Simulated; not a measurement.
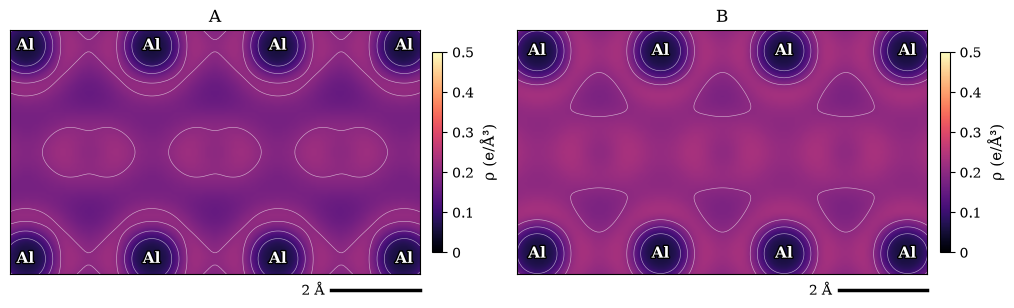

Al. The valence charge density (pseudo) of two cells that differ in size and shape, on the (100) plane of each (indices in the axes of the calculation cell), at one length scale and on one colour scale; one has 15.3 and the other 16.8 Å³ an atom.

Theory: DFT LDA, scalar-relativistic, plane waves, PAW.

Core electrons are frozen (PAW), and the valence fields are smoothed inside the atomic spheres.

The larger cell:

```cif
data_structure
_symmetry_space_group_name_H-M 'P 1'
_symmetry_Int_Tables_number 1
_cell_length_a 2.8445
_cell_length_b 2.8445
_cell_length_c 4.8034
_cell_angle_alpha 90.000
_cell_angle_beta 90.000
_cell_angle_gamma 120.000
_cell_volume 33.66
loop_
_atom_site_label
_atom_site_type_symbol
_atom_site_fract_x
_atom_site_fract_y
_atom_site_fract_z
_atom_site_occupancy
Al1 Al 0.66667 0.33333 0.75000 1
Al2 Al 0.33333 0.66667 0.25000 1
```

The smaller cell: a = 2.781 Å, b = 2.781 Å, c = 4.569 Å, α = 90.00°, β = 90.00°, γ = 120.00°.

> Which panel shows the smaller cell, and what does the compression change?

Panel B is the smaller cell, by 9 % in volume. From the larger cell to the smaller, Al–Al goes from 2.84 to 2.78 Å, and the density at its midpoint from 0.2 to 0.22 e/Å³; the pressure goes from −3.8 to 3.5 GPa.

PAW datasets: the set soft_1.

Timing: of two timed runs behind this (LDA single point; inputs of 2 atoms), the shorter took 2.6 s of wall time and the longer 3.9 s, on one thread of Arm Neoverse V2. Launch command: `dft run input.yaml --threads 1 --pin off --max-ram 2048MiB --backend cpu --events-out ev --progress --plain --runs-dir out`. The hosts were shared, and the program was a development build.
